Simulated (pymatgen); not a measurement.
# X-ray and neutron powder patterns of CaHg

CaHg (space group Pm3̄m, No. 221); a = 3.755 Å (computed by DFT). The two patterns below are simulations from the same structure, for X-rays of 0.1173 Å and neutrons of 1.494 Å (without magnetic scattering). The axis Q = 4π sin θ/λ doesn’t depend on the wavelength, so lines of the same planes stand at the same place.

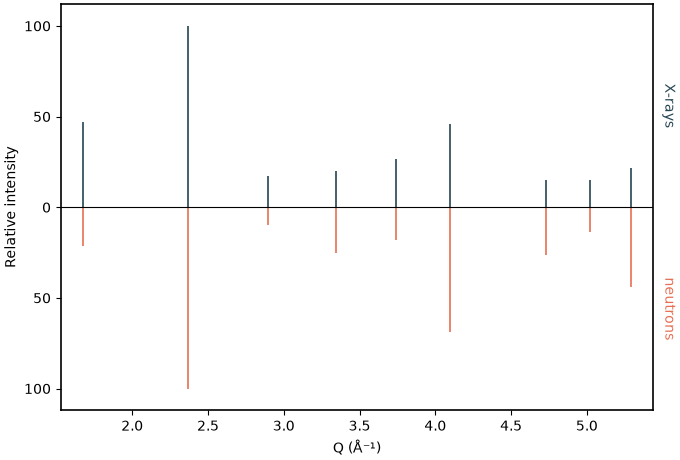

(110), at d = 2.655 Å, is the strongest line with both in the range shown. (100) goes from 47 % with X-rays to 21 % with neutrons. X-rays scatter from electrons, so Hg with 80 of them outweighs Ca with 20, and the atoms' scattering falls off towards high Q. Neutrons scatter from nuclei, without such a fall-off, and with scattering lengths that have nothing to do with the number of electrons: 12.7 fm for Hg and 4.7 fm for Ca. The X-ray pattern was computed with the atoms at rest, the neutron pattern with B factors of 0.4 to 0.6 Å². Both patterns are scaled to their strongest line in the range shown; lines under about 0.5 % are missing. Whether CaHg takes this structure at room conditions isn't tested here.

Run times and hardware (pymatgen, CaHg), all on 1 thread of Arm Neoverse V2, shared host:

| run | wall time |
| --- | --- |
| X-ray powder pattern | 1.3 s |
| neutron powder pattern | 1.4 s |
